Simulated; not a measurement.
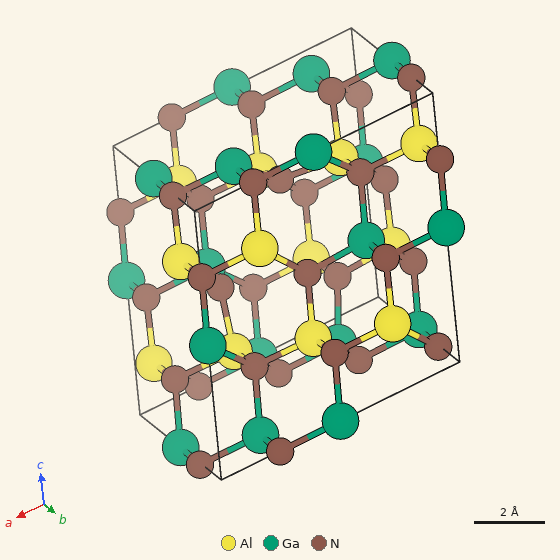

A ball-and-stick picture of a crystal structure, seen from a general direction. The supercell is outlined; an atom on or near a face, edge or corner is repeated at each equivalent position. The host is AlGaN₂, in a cell of 32 sites, and the cell is neutral.

**Name the defect and give its surroundings.**

A gallium vacancy. Around the empty site lie four N at about 2.1 Å.

Electronic-structure method: DFT PBE, scalar-relativistic, plane waves, PAW. Parameters: a 420 eV plane-wave basis, the zone sampled with 2×2×2 points, Gaussian smearing of 0.01 eV, collinear spins.

**Does a spin moment come with the defect?**

Yes, 3.0 μB in the cell.

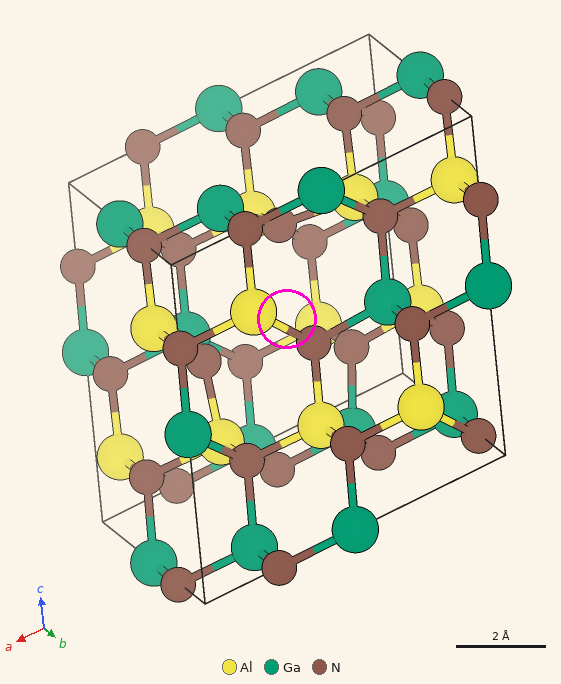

The same cell with a ring at the defect's site.

The atoms were relaxed in the host's cell with DFT PBE, scalar-relativistic, plane waves, PAW.

The PBE relaxation behind this (31 atoms in its input) took 15 s (wall time) on 4 threads of Intel Xeon Platinum 8581C (Emerald Rapids), with a peak memory of 1.3 GiB. The machine was shared, so the time is rough. The program was a development build.
